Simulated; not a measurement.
# GaH₄+ (singlet): trial inputs and their diagnosis at distance Ga1–H2 = 2.868 Å

2 inputs are run for GaH₄+ (singlet) as typed; the log has to tell whether the result can be used and what must change.

Computed with an electronic-structure code, Gaussian basis. Level: the settings change from run to run.

35 further runs of the same task are left out: 22 for a known fault of the program, 10 that didn't finish, 3 set aside as unsound or not needed.

## (1) The system

The geometry derives from a PBE0/def2-TZVP stationary point (not a proven minimum). One bond is set to the value named and the two fragments are kept rigid. No spin-orbit coupling is included. The filled d shell of Ga may be among the frozen orbitals whatever the setting's name suggests; the logs give the count.

5 atoms, charge 1, spin multiplicity 1.

Atoms are counted from 1 here; the program's logs count them from 0.

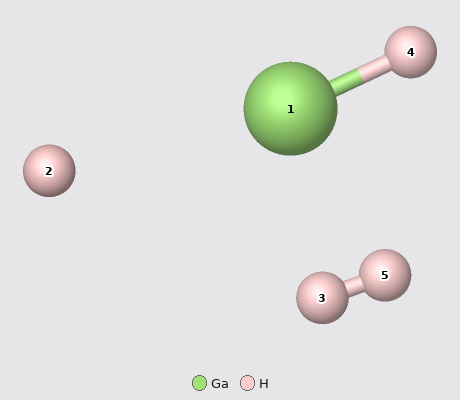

The geometry (gallium green, hydrogen pink); atoms are numbered from 1 in the order of the file.

## (2) Attempt 1

The input, in.yaml:

```yaml
crystal:
  periodic: [false, false, false]
  atoms:
    - {symbol: Ga, position_ang: [0.000000, -0.018241, -0.053482]}
    - {symbol: H, position_ang: [0.000000, 2.837210, -0.321477]}
    - {symbol: H, position_ang: [0.000000, 0.364281, 2.108602]}
    - {symbol: H, position_ang: [0.000000, -1.538914, -0.196203]}
    - {symbol: H, position_ang: [0.000000, -0.400763, 2.108602]}
basis:
  gaussian: {orbitals: cc-pVDZ}
total_charge: 1
correlation: {active_space: {window: {electrons: 2, orbitals: 2}, states: [{multiplicity: 1, irrep: Sigma, weights: [1]}]}}
accuracy: high
```

The run is started by

```console
$ dft run in.yaml --threads 1 --pin off --events-out ev --progress --plain --max-ram 2393MiB
```

Log:

```text
Functional definition: HF
  name "HF"
  cite "Fock, Z. Phys. 61, 126 (1930) doi:10.1007/BF01340294"
  parent pbe
  exchange = exact_x
  correlation = 0
the irreps are read with x along [0.000, 1.000, 0.000], y along [0.000, 0.000, 1.000] and z along [1.000, 0.000, 0.000] of the geometry given
989 factors; integrals over basis functions are off by at most 4.5e-9 eV
mean field evaluation 1: about -52383.2297 eV, gradient 8.0e0 eV
mean field evaluation 2: about -52383.2386 eV, gradient 8.1e0 eV
mean field evaluation 4: about -52383.7971 eV, gradient 6.3e-1 eV
mean field evaluation 8: about -52383.8002 eV, gradient 2.8e-4 eV
mean field -52383.80021890 eV, -1925.0691510296 hartree, gradient 1.2e-8 eV, S^2 0.000000; 0 other end points of the search recorded, 0 dependent functions left out
reference -52383.80021890 eV, -1925.0691510296 hartree; 17, 17 occupied and 30, 30 virtual orbitals, 989 factors
Error: the irrep Sigma is not accepted for these orbitals, which take A', A'', or 1 to 2
```

It took 0.96 s on 1 thread of Arm Neoverse V1, shared host.

Diagnosis: The run stopped with an error. The symmetry label isn't in the molecule's group. Cure: name an irrep that the log lists.

## (3) Attempt 2

The input, in.yaml:

```yaml
crystal:
  periodic: [false, false, false]
  atoms:
    - {symbol: Ga, position_ang: [0.000000, -0.018241, -0.053482]}
    - {symbol: H, position_ang: [0.000000, 2.837210, -0.321477]}
    - {symbol: H, position_ang: [0.000000, 0.364281, 2.108602]}
    - {symbol: H, position_ang: [0.000000, -1.538914, -0.196203]}
    - {symbol: H, position_ang: [0.000000, -0.400763, 2.108602]}
basis:
  gaussian: {orbitals: cc-pVDZ}
total_charge: 1
correlation: {active_space: {ras: {orbitals: [17, 0, 30], electrons: 34, max_holes: 2, max_particles: 2}, fixed_orbitals: true}}
accuracy: high
frozen_core: true
output: {forces: true}
```

Launched as before.

Log:

```text
Error: YAML parse error: error: line 14 column 1: unknown field `frozen_core`, expected one of crystal, accuracy, basis, kpoints, hamiltonian, magnetization, projection, total_charge, correlation, batch, efield, external_charges, scf, relax, neb, saddle, md, ramp, phonons, dielectric, real_time, elastic, magnetic_configurations, gw, evaluate, workflow, output, checkpoint, execution
  --> <input>:14:1
   |
12 | correlation: {active_space: {ras: {orbitals: [17, 0, 30], electro…
13 | accuracy: high
14 | frozen_core: true
   | ^ unknown field `frozen_core`, expected one of crystal, accuracy, basis, kpoints, hamiltonian, magnetization, projection, total_charge, correlation, batch, efield, external_charges, scf, relax, neb, saddle, md, ramp, phonons, dielectric, real_time, elastic, magnetic_configurations, gw, evaluate, workflow, output, checkpoint, execution
15 | output: {forces: true}
   |
```

It took 0.03 s on 1 thread of Arm Neoverse V1, shared host.

Diagnosis: The run was refused. The input holds a key that the program doesn't read here. To mend it, remove it or spell it as the reference does.

## (4) How the runs ended

```
attempt                level                ended                                                     cause    time
      1  CASSCF(2,2)/cc-pVDZ  stopped by an error          the symmetry label isn't in the molecule's group  0.96 s
      2         CISD/cc-pVDZ              refused  the input holds a key that the program doesn't read here  0.03 s
```

1 stopped by an error, 1 refused.
